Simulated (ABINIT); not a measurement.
# A GW chain in ABINIT: AgBr (F-43m), part 2 of 3

Wanted: ground state, empty states, screening and self-energy for AgBr (F-43m).

ABINIT 10.8.3; LDA and many-body steps on it, plane waves. Known limits of the many-body steps: not at the basis limit; d shell near the gap, gap tends to lie low; no spin-orbit coupling; coarse k mesh.

So far. Step 2 (Ground state): The gap is direct, at Γ.

## 3. Bands along the symmetry lines

Level of this step: DFT, LDA, plane waves, norm-conserving pseudopotentials (ABINIT).

The cheap functional maps the bands first; the places of the edges decide which points the dearer methods must see.

run.abi reads:

```
acell 3*1.0 Angstrom
rprim 
  -0.000000000000 3.119896340000 3.119896340000
  3.119896340000 -0.000000000000 3.119896340000
  3.119896340000 3.119896340000 -0.000000000000
ntypat 2
znucl 47 35
natom 2
typat 1 2
xred 
  0.000000000000 0.000000000000 0.000000000000
  0.750000000000 0.750000000000 0.750000000000
pp_dirpath "pseudos"
pseudos "Ag.upf, Br.upf"
ecut 39
iscf -2
irdden 1
kptopt 0
nkpt 50
kpt 
  0.00000000 0.00000000 0.00000000
  -0.06250000 -0.06250000 0.00000000
  -0.12500000 -0.12500000 0.00000000
  -0.18750000 -0.18750000 0.00000000
  -0.25000000 -0.25000000 0.00000000
  -0.31250000 -0.31250000 0.00000000
  -0.37500000 -0.37500000 0.00000000
  -0.43750000 -0.43750000 0.00000000
  -0.50000000 -0.50000000 0.00000000
  -0.48437500 -0.48437500 0.03125000
  -0.46875000 -0.46875000 0.06250000
  -0.45312500 -0.45312500 0.09375000
  -0.43750000 -0.43750000 0.12500000
  -0.42187500 -0.42187500 0.15625000
  -0.40625000 -0.40625000 0.18750000
  -0.39062500 -0.39062500 0.21875000
  -0.37500000 -0.37500000 0.25000000
  -0.37500000 0.00000000 0.37500000
  -0.32812500 0.00000000 0.32812500
  -0.28125000 0.00000000 0.28125000
  -0.23437500 0.00000000 0.23437500
  -0.18750000 0.00000000 0.18750000
  -0.14062500 0.00000000 0.14062500
  -0.09375000 0.00000000 0.09375000
  -0.04687500 0.00000000 0.04687500
  0.00000000 0.00000000 0.00000000
  0.00000000 0.00000000 0.06250000
  0.00000000 0.00000000 0.12500000
  0.00000000 0.00000000 0.18750000
  0.00000000 0.00000000 0.25000000
  0.00000000 0.00000000 0.31250000
  0.00000000 0.00000000 0.37500000
  0.00000000 0.00000000 0.43750000
  0.00000000 0.00000000 0.50000000
  -0.06250000 -0.03125000 0.46875000
  -0.12500000 -0.06250000 0.43750000
  -0.18750000 -0.09375000 0.40625000
  -0.25000000 -0.12500000 0.37500000
  -0.31250000 -0.15625000 0.34375000
  -0.37500000 -0.18750000 0.31250000
  -0.43750000 -0.21875000 0.28125000
  -0.50000000 -0.25000000 0.25000000
  -0.50000000 -0.28125000 0.21875000
  -0.50000000 -0.31250000 0.18750000
  -0.50000000 -0.34375000 0.15625000
  -0.50000000 -0.37500000 0.12500000
  -0.50000000 -0.40625000 0.09375000
  -0.50000000 -0.43750000 0.06250000
  -0.50000000 -0.46875000 0.03125000
  -0.50000000 -0.50000000 0.00000000
istwfk *1
nband 20
nbdbuf 2
tolwfr 1e-08
nstep 40
prtwf 0
prtvol 0
indata_prefix "in"
outdata_prefix "out"
tmpdata_prefix "tmp"
```

Command:

```
$ OMP_NUM_THREADS=1 mpirun -n 4 abinit run.abi > log
```

Numbers of over 12 decimals in the logs are rounded to 6 here.

Output:

```text
.Version 10.8.3 of ABINIT. v10.8.2 released Aug 2026.

 Symmetries : space group F-4 3 m (#216); Bravais cF (face-center cubic)
[... echo of the input left out ...]
== DATASET  1 ==================================================================
-   mpi_nproc: 4, omp_nthreads: 1 (-1 if OMP is not activated)

--- !DatasetInfo
iteration_state: {dtset: 1, }
dimensions: {natom: 2, nkpt: 50, mband: 20, nsppol: 1, nspinor: 1, nspden: 1, mpw: 4801, }
cutoff_energies: {ecut:  39.0, pawecutdg:  -1.0, }
electrons: {nelect:   2.60000000E+01, charge:   0.00000000E+00, occopt:   1.00000000E+00, tsmear:   1.00000000E-02, }

 Real(R)+Recip(G) space primitive vectors, cartesian coordinates (Bohr,Bohr^-1):
 R(1)=  0.0000000  5.8957496  5.8957496  G(1)= -0.0848069  0.0848069  0.0848069
 R(2)=  5.8957496  0.0000000  5.8957496  G(2)=  0.0848069 -0.0848069  0.0848069
 R(3)=  5.8957496  5.8957496  0.0000000  G(3)=  0.0848069  0.0848069 -0.0848069
 Unit cell volume ucvol=  4.0987091E+02 bohr^3
 Angles (23,13,12)=  6.00000000E+01  6.00000000E+01  6.00000000E+01 degrees

 getcut: wavevector=  0.0000  0.0000  0.0000  ngfft=  48  48  48
         ecut(hartree)=     39.000   => boxcut(ratio)=   2.04781

--- Pseudopotential description ------------------------------------------------
- Ag Generated using ONCVPSP code by D. R. Hamann
- 47.00000  19.00000  180309                  znucl, zion, pspdat
12 -1012 2 -1 1484                            pspcod,pspxc,lmax,lloc,mmax
     nproj     2     2     2
  pspatm : epsatm=   27.75151743
         --- l  ekb(1:nproj) -->
             0    9.563916   -0.377404
             1    3.385278   -0.142579
             2   -1.707172   -0.417657
 pspatm: atomic psp has been read  and splines computed

- Br Generated using ONCVPSP code by D. R. Hamann
- 35.00000   7.00000  180309                  znucl, zion, pspdat
12 -1012 2 -1 1084                            pspcod,pspxc,lmax,lloc,mmax
     nproj     2     2     2
  pspatm : epsatm=   10.24179696
         --- l  ekb(1:nproj) -->
[...]
pspatm: atomic psp has been read  and splines computed

--------------------------------------------------------------------------------

================================================================================
 prteigrs : about to open file out_EIG
 Non-SCF case, kpt    1 (  0.00000  0.00000  0.00000), residuals and eigenvalues=
  6.55E-09  2.22E-09  5.75E-09  8.70E-09  2.76E-09  3.09E-09  5.17E-09  5.70E-09
  3.11E-09  4.61E-09  3.25E-09  8.15E-09  9.22E-09  6.34E-09  3.34E-09  6.36E-09
  8.15E-09  8.48E-09  5.31E-06  4.94E-06
 -3.2203E+00 -1.8823E+00 -1.8823E+00 -1.8823E+00 -4.6262E-01 -6.7718E-02
 -6.7718E-02 -6.7718E-02 -1.1300E-02 -1.1300E-02  7.8779E-02  7.8779E-02
  7.8779E-02  1.0765E-01  3.3852E-01  3.3852E-01  3.3852E-01  4.7651E-01
  5.1196E-01  5.1197E-01
 Non-SCF case, kpt    2 ( -0.06250 -0.06250  0.00000), residuals and eigenvalues=
[...]
4.9186E-01  5.1260E-01
 Non-SCF case, kpt    3 ( -0.12500 -0.12500  0.00000), residuals and eigenvalues=
[...]
1.65E-09  3.04E-09  5.80E-07  3.15E-08
[...]
5.1452E-01  5.1995E-01
[...]
Non-SCF case, kpt   49 ( -0.50000 -0.46875  0.03125), residuals and eigenvalues=
[...]
5.3722E-01  5.6468E-01
 Non-SCF case, kpt   50 ( -0.50000 -0.50000  0.00000), residuals and eigenvalues=
[...]
-4.8500E-02 -4.8500E-02 -9.2341E-03 -6.9173E-03  3.9314E-03  2.2938E-02
  2.2938E-02  2.2883E-01  2.5095E-01  3.8120E-01  4.4745E-01  4.4745E-01
  5.3486E-01  5.6296E-01

--- !ResultsGS
iteration_state: {dtset: 1, }
comment   : Summary of ground state results
lattice_vectors:
- [ -0.0000000,   5.8957496,   5.8957496, ]
- [  5.8957496,  -0.0000000,   5.8957496, ]
- [  5.8957496,   5.8957496,  -0.0000000, ]
lattice_lengths: [   8.33785,    8.33785,    8.33785, ]
lattice_angles: [ 60.000,  60.000,  60.000, ] # degrees, (23, 13, 12)
lattice_volume:   4.0987091E+02
convergence: {deltae:  0.000E+00, res2:  0.000E+00, residm:  9.978E-09, diffor:  0.000E+00, }
etotal    :  -1.70781803E+02
entropy   :   0.00000000E+00
fermie    :   7.87790950E-02
cartesian_stress_tensor: null
pressure_GPa: null
xred      :
- [  0.0000E+00,   0.0000E+00,   0.0000E+00, Ag]
- [  7.5000E-01,   7.5000E-01,   7.5000E-01, Br]
cartesian_forces: null
force_length_stats: {min: null, max: null, mean: null, }

 Integrated electronic density in atomic spheres:
 ------------------------------------------------
 Atom  Sphere_radius  Integrated_density
[...]
================================================================================

 ----iterations are completed or convergence reached----

 Mean square residual over all n,k,spin=   46.468E-10; max=  99.782E-10
 reduced coordinates (array xred) for    2 atoms
       0.000000000000      0.000000000000      0.000000000000
       0.750000000000      0.750000000000      0.750000000000

 cartesian coordinates (angstrom) at end:
[...]
length scales=  1.889726125908  1.889726125908  1.889726125908 bohr
              =  1.000000000000  1.000000000000  1.000000000000 angstroms
 prteigrs : about to open file out_EIG
 Eigenvalues (hartree) for nkpt=  50  k points:
 kpt#   1, nband= 20, wtk=  1.00000, kpt=  0.0000  0.0000  0.0000 (reduced coord)
[...]
kpt#   2, nband= 20, wtk=  1.00000, kpt= -0.0625 -0.0625  0.0000 (reduced coord)
[...]
kpt#   3, nband= 20, wtk=  1.00000, kpt= -0.1250 -0.1250  0.0000 (reduced coord)
[...]
kpt#  49, nband= 20, wtk=  1.00000, kpt= -0.5000 -0.4687  0.0313 (reduced coord)
[...]
0.44179    0.44789    0.53722    0.56468
 kpt#  50, nband= 20, wtk=  1.00000, kpt= -0.5000 -0.5000  0.0000 (reduced coord)
  -3.22027   -1.88228   -1.88227   -1.88227   -0.45401   -0.08086   -0.04850   -0.04850
  -0.00923   -0.00692    0.00393    0.02294    0.02294    0.22883    0.25095    0.38120
   0.44745    0.44745    0.53486    0.56296

== END DATASET(S) ==============================================================
================================================================================

 -outvars: echo values of variables after computation  --------
            nband          20
             nkpt          50
          spgroup         216
 [... the other variables as echoed above ...]

 Calculation completed.
```

It took 18 s on 4 MPI ranks of Arm Neoverse V1, shared host; peak memory 0.34 GiB.

This step gave:

```yaml
gap: 0.7856 eV
k_of_the_valence_top: 0, 0, 0
k_of_the_conduction_bottom: 0, 0, 0
least_direct_gap: 0.7856 eV
```

The gap is 0.786 eV, as in the run before at this level.

Electronic bands along the path, in eV, zero at the top of the highest filled band:

```csv
point,band 10,band 11,band 12,band 13,band 14,band 15,band 16,band 17
Γ,-2.45,0.00,0.00,0.00,0.79,7.07,7.07,7.07
X,-2.33,-2.04,-1.52,-1.52,4.08,4.68,8.23,10.03
U,-2.40,-2.21,-1.59,-1.19,4.55,5.28,7.82,8.92
jump to K,-2.40,-2.21,-1.59,-1.19,4.55,5.28,7.82,8.92
Γ,-2.45,0.00,0.00,0.00,0.79,7.07,7.07,7.07
L,-2.40,-2.32,-0.62,-0.62,3.02,6.63,7.47,7.47
W,-2.24,-2.16,-1.92,-1.23,5.06,5.63,6.94,7.90
X,-2.33,-2.04,-1.52,-1.52,4.08,4.68,8.23,10.03
```

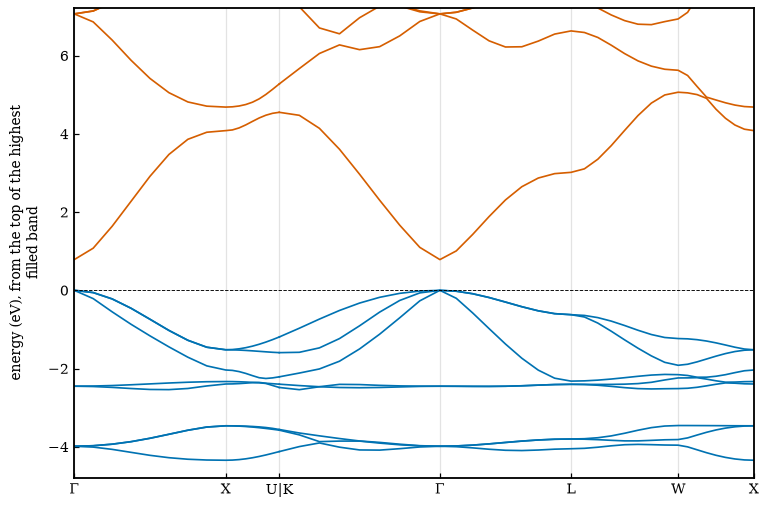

Electronic bands along the path; lines of filled and empty bands in two colours.

## 4. Empty states on the mesh, 4×4×4 mesh, 51 bands

The sums over transitions need many empty states on a uniform mesh; this step solves for them.

run.abi reads:

```
acell 3*1.0 Angstrom
rprim 
  -0.000000000000 3.119896340000 3.119896340000
  3.119896340000 -0.000000000000 3.119896340000
  3.119896340000 3.119896340000 -0.000000000000
ntypat 2
znucl 47 35
natom 2
typat 1 2
xred 
  0.000000000000 0.000000000000 0.000000000000
  0.750000000000 0.750000000000 0.750000000000
pp_dirpath "pseudos"
pseudos "Ag.upf, Br.upf"
ecut 39
ngkpt 4 4 4
nshiftk 1
shiftk 0 0 0
kptopt 1
chksymbreak 0
iscf -2
irdden 1
istwfk *1
nband 51
nbdbuf 4
tolwfr 1e-09
nstep 60
prtvol 0
indata_prefix "in"
outdata_prefix "out"
tmpdata_prefix "tmp"
```

Output:

```text
.Version 10.8.3 of ABINIT. v10.8.2 released Aug 2026.

 Symmetries : space group F-4 3 m (#216); Bravais cF (face-center cubic)
[... echo of the input left out ...]
== DATASET  1 ==================================================================
-   mpi_nproc: 4, omp_nthreads: 1 (-1 if OMP is not activated)

--- !DatasetInfo
iteration_state: {dtset: 1, }
dimensions: {natom: 2, nkpt: 8, mband: 51, nsppol: 1, nspinor: 1, nspden: 1, mpw: 4801, }
cutoff_energies: {ecut:  39.0, pawecutdg:  -1.0, }
electrons: {nelect:   2.60000000E+01, charge:   0.00000000E+00, occopt:   1.00000000E+00, tsmear:   1.00000000E-02, }

 Real(R)+Recip(G) space primitive vectors, cartesian coordinates (Bohr,Bohr^-1):
 R(1)=  0.0000000  5.8957496  5.8957496  G(1)= -0.0848069  0.0848069  0.0848069
 R(2)=  5.8957496  0.0000000  5.8957496  G(2)=  0.0848069 -0.0848069  0.0848069
 R(3)=  5.8957496  5.8957496  0.0000000  G(3)=  0.0848069  0.0848069 -0.0848069
 Unit cell volume ucvol=  4.0987091E+02 bohr^3
 Angles (23,13,12)=  6.00000000E+01  6.00000000E+01  6.00000000E+01 degrees

 getcut: wavevector=  0.0000  0.0000  0.0000  ngfft=  48  48  48
         ecut(hartree)=     39.000   => boxcut(ratio)=   2.04781

--- Pseudopotential description ------------------------------------------------
- Ag Generated using ONCVPSP code by D. R. Hamann
- 47.00000  19.00000  180309                  znucl, zion, pspdat
12 -1012 2 -1 1484                            pspcod,pspxc,lmax,lloc,mmax
     nproj     2     2     2
  pspatm : epsatm=   27.75151743
         --- l  ekb(1:nproj) -->
             0    9.563916   -0.377404
             1    3.385278   -0.142579
             2   -1.707172   -0.417657
 pspatm: atomic psp has been read  and splines computed

- Br Generated using ONCVPSP code by D. R. Hamann
- 35.00000   7.00000  180309                  znucl, zion, pspdat
12 -1012 2 -1 1084                            pspcod,pspxc,lmax,lloc,mmax
     nproj     2     2     2
  pspatm : epsatm=   10.24179696
         --- l  ekb(1:nproj) -->
[...]
pspatm: atomic psp has been read  and splines computed

--------------------------------------------------------------------------------

================================================================================
 prteigrs : about to open file out_EIG
 Non-SCF case, kpt    1 (  0.00000  0.00000  0.00000), residuals and eigenvalues=
  5.86E-10  2.43E-10  2.47E-10  3.75E-10  7.57E-10  1.19E-10  5.67E-10  7.56E-10
  8.71E-11  8.74E-10  8.54E-11  4.58E-10  5.97E-10  1.02E-10  5.03E-11  2.00E-10
  4.07E-10  2.49E-10  9.30E-11  6.26E-10  4.06E-10  4.32E-10  5.33E-10  2.48E-10
[...]
-3.2203E+00 -1.8823E+00 -1.8823E+00 -1.8823E+00 -4.6262E-01 -6.7718E-02
 -6.7718E-02 -6.7718E-02 -1.1300E-02 -1.1300E-02  7.8779E-02  7.8779E-02
  7.8779E-02  1.0765E-01  3.3852E-01  3.3852E-01  3.3852E-01  4.7651E-01
[...]
1.3092E+00  1.3092E+00  1.3092E+00  1.3119E+00  1.3157E+00  1.3157E+00
  1.3904E+00  1.3904E+00  1.3904E+00  1.4125E+00  1.4125E+00  1.4125E+00
[...]
prteigrs : prtvol=0 or 1, do not print more k-points.

--- !ResultsGS
iteration_state: {dtset: 1, }
comment   : Summary of ground state results
lattice_vectors:
- [ -0.0000000,   5.8957496,   5.8957496, ]
- [  5.8957496,  -0.0000000,   5.8957496, ]
- [  5.8957496,   5.8957496,  -0.0000000, ]
lattice_lengths: [   8.33785,    8.33785,    8.33785, ]
lattice_angles: [ 60.000,  60.000,  60.000, ] # degrees, (23, 13, 12)
lattice_volume:   4.0987091E+02
convergence: {deltae:  0.000E+00, res2:  0.000E+00, residm:  9.892E-10, diffor:  0.000E+00, }
etotal    :  -1.70781803E+02
entropy   :   0.00000000E+00
fermie    :   7.87790950E-02
cartesian_stress_tensor: null
pressure_GPa: null
xred      :
- [  0.0000E+00,   0.0000E+00,   0.0000E+00, Ag]
- [  7.5000E-01,   7.5000E-01,   7.5000E-01, Br]
cartesian_forces: null
force_length_stats: {min: null, max: null, mean: null, }

 Integrated electronic density in atomic spheres:
 ------------------------------------------------
 Atom  Sphere_radius  Integrated_density
[...]
================================================================================

 ----iterations are completed or convergence reached----

 Mean square residual over all n,k,spin=   44.247E-11; max=  98.917E-11
 reduced coordinates (array xred) for    2 atoms
[...]
0.750000000000      0.750000000000      0.750000000000

 cartesian coordinates (angstrom) at end:
    1      0.000000     0.000000     0.000000
    2      4.679845     4.679845     4.679845
 length scales=  1.889726125908  1.889726125908  1.889726125908 bohr
              =  1.000000000000  1.000000000000  1.000000000000 angstroms
 prteigrs : about to open file out_EIG
 Eigenvalues (hartree) for nkpt=   8  k points:
 kpt#   1, nband= 51, wtk=  0.01563, kpt=  0.0000  0.0000  0.0000 (reduced coord)
[...]
0.97682    1.03238    1.03238    1.15276    1.30924    1.30924    1.30924    1.31189
   1.31573    1.31573    1.39044    1.39044    1.39044    1.41251    1.41251    1.41251
   1.46462    1.46544    1.47379
 prteigrs : prtvol=0 or 1, do not print more k-points.

== END DATASET(S) ==============================================================
================================================================================

 -outvars: echo values of variables after computation  --------
            nband          51
             nkpt           8
          spgroup         216
 [... the other variables as echoed above ...]

 Calculation completed.
```

Elapsed: 12 s, on 4 MPI ranks; peak memory 0.3 GiB; 46 s of CPU time.

This step gave:

| Item | Value |
| --- | --- |
| gap | 0.7856 eV |
| k of the valence top | 0, 0, 0 |
| k of the conduction bottom | 0, 0, 0 |
| least direct gap | 0.7856 eV |
| k points computed | 8 |
| lowest point of the top converged band, above the valence top | 35.27 eV |

On this mesh the gap is 0.786 eV.

## 5. Screening, 4×4×4 mesh, 47 bands, screening to 87.1 eV

The RPA dielectric matrix is built and inverted for each q.

This step: RPA screening on LDA, plane waves, norm-conserving pseudopotentials.

run.abi: that of step 4 with these lines changed.

```diff
@@ -20,10 +20,11 @@
 chksymbreak 0
-iscf -2
-irdden 1
 istwfk *1
-nband 51
-nbdbuf 4
-tolwfr 1e-09
-nstep 60
-prtvol 0
+occopt 1
+irdwfk 1
+optdriver 3
+nband 47
+ecuteps 3.2
+inclvkb 2
+awtr 1
+symchi 1
 indata_prefix "in"
```

Output:

```text
.Version 10.8.3 of ABINIT. v10.8.2 released Aug 2026.

 Symmetries : space group F-4 3 m (#216); Bravais cF (face-center cubic)
[... echo of the input left out ...]
== DATASET  1 ==================================================================
-   mpi_nproc: 4, omp_nthreads: 1 (-1 if OMP is not activated)

--- !DatasetInfo
iteration_state: {dtset: 1, }
dimensions: {natom: 2, nkpt: 8, mband: 47, nsppol: 1, nspinor: 1, nspden: 1, mpw: 4801, }
cutoff_energies: {ecut:  39.0, pawecutdg:  -1.0, }
electrons: {nelect:   2.60000000E+01, charge:   0.00000000E+00, occopt:   1.00000000E+00, tsmear:   1.00000000E-02, }

 SCREENING: Calculation of the susceptibility and dielectric matrices

 Based on a program developped by R.W. Godby, V. Olevano, G. Onida, and L. Reining.
 Incorporated in ABINIT by V. Olevano, G.-M. Rignanese, and M. Torrent.
.Using double precision arithmetic ; gwpc =  8

[... cell and pseudopotentials left out ...]
--------------------------------------------------------------------------------

 ==== K-mesh for the wavefunctions ====
 Number of points in the irreducible wedge :     8
[... list of points left out ...]
 Together with 24 symmetry operations and time-reversal symmetry
 yields    64 points in the full Brillouin Zone.

 ==== Q-mesh for the screening function ====
 Number of points in the irreducible wedge :     8
[... list of points left out ...]
 Together with 24 symmetry operations and time-reversal symmetry
 yields    64 points in the full Brillouin Zone.

 setmesh: FFT mesh size selected  =    30x   30x   30
          total number of points  =        27000

 vcoul_init : cutoff-mode = AUXILIARY_FUNCTION
 q-points for optical limit:   1
     1)      0.000010    0.000020    0.000030

- screening: taking advantage of time-reversal symmetry
- Maximum band index for partially occupied states nbvw = 13
- Remaining bands to be divided among processors   nbcw = 34
- Number of bands treated by each node ~8

 Number of electrons calculated from density =   26.0000; Expected =   26.0000
 average of density, n =  0.063435
 r_s =    1.5555
 omega_plasma =   24.2951 [eV]

 calculating chi0 at frequencies [eV] :
  1    0.000000E+00    0.000000E+00
  2    0.000000E+00    2.429510E+01

--------------------------------------------------------------------------------
  q-point number  1        q = ( 0.000000, 0.000000, 0.000000) [r.l.u.]
--------------------------------------------------------------------------------
[... chi0 elements left out ...]
 For q-point:  0.000010 0.000020 0.000030
  dielectric constant =  10.8033
  dielectric constant without local fields =  11.2797

  Average fulfillment of the sum rule on Im[epsilon] for q-point    1 :     36.16  [%]
[... wings left out ...]
  q-point number  2        q = ( 0.250000, 0.000000, 0.000000) [r.l.u.]
--------------------------------------------------------------------------------
[... chi0 elements left out ...]
  Average fulfillment of the sum rule on Im[epsilon] for q-point    2 :     52.08  [%]

 [... 6 further q-points ...]
```

It took 12 s on 4 MPI ranks; peak memory 0.68 GiB; 47 s of CPU time.

This step gave:

* ε∞ with local fields, on this mesh, along the program's q direction: 10.80
* the same without local fields: 11.28
* plasma frequency: 24.30 eV
* plane waves in the screening matrix: 113

Local fields lower ε∞ by 4 %.

[end of part 2 of 3]

[Paths, hosts, dates, memory and timing lines, banners, echoed tables and standing remarks are left out of the program output.]

[Logs are printed without paths, hosts, clocks, repeated set-up lines and the standing remarks that a program may print on its own settings, such as how far it seeks lower states.]

[Runs of the session that timed out or met a known fault of the program may be left out.]

[Hosts, paths, dates, database ids (printed as entryN), source tags and the programs' standing remarks are cut or masked in the printed files.]

[G0W0 gaps are taken among the corrected bands and points alone; a level outside them can change the order at an edge.]

[Where the unnamed code stands beside ABINIT at settings called matched, ABINIT's density can come from a denser mesh and the files from another edition; pairs whose starting gaps differed by over 0.03 eV were left out, so agreement reads better than it is.]
